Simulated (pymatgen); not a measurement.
# EuZn₁₃: X-ray and neutron lines compared

EuZn₁₃ in the cubic space group Fm3̄c; a = 12.210 Å. The two patterns below are simulations from the same structure, for X-rays of 0.6887 Å and neutrons of 1.594 Å (without magnetic scattering). The axis d doesn’t depend on the wavelength, so lines of the same planes stand at the same place.

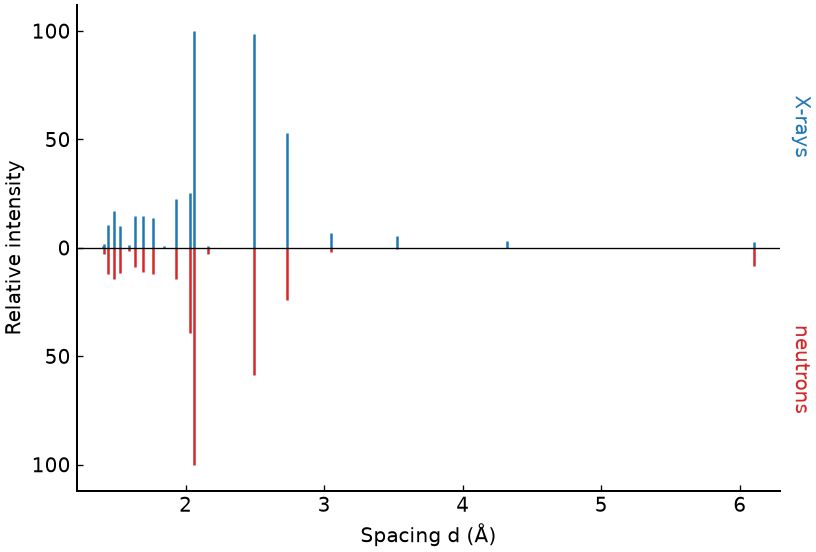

(531), at d = 2.064 Å, is the strongest line with both in the range shown. (422) goes from 98 % with X-rays to 59 % with neutrons. X-rays scatter from electrons, so Eu with 63 of them outweighs Zn with 30, and the atoms' scattering falls off towards small d. Neutrons scatter from nuclei, without such a fall-off, and with scattering lengths that have nothing to do with the number of electrons: 7.2 fm for Eu and 5.7 fm for Zn. The X-ray pattern was computed with B factors of 0.6 to 0.8 Å², the neutron pattern with B factors of 0.6 to 0.7 Å². Both patterns are scaled to their strongest line in the range shown; lines under about 0.5 % are missing.

Wall times of the underlying runs (pymatgen, EuZn13), all on 1 thread of Arm Neoverse N1, shared host:

| run | wall time |
| --- | --- |
| X-ray powder pattern | 2.6 s |
| neutron powder pattern | 2.8 s |
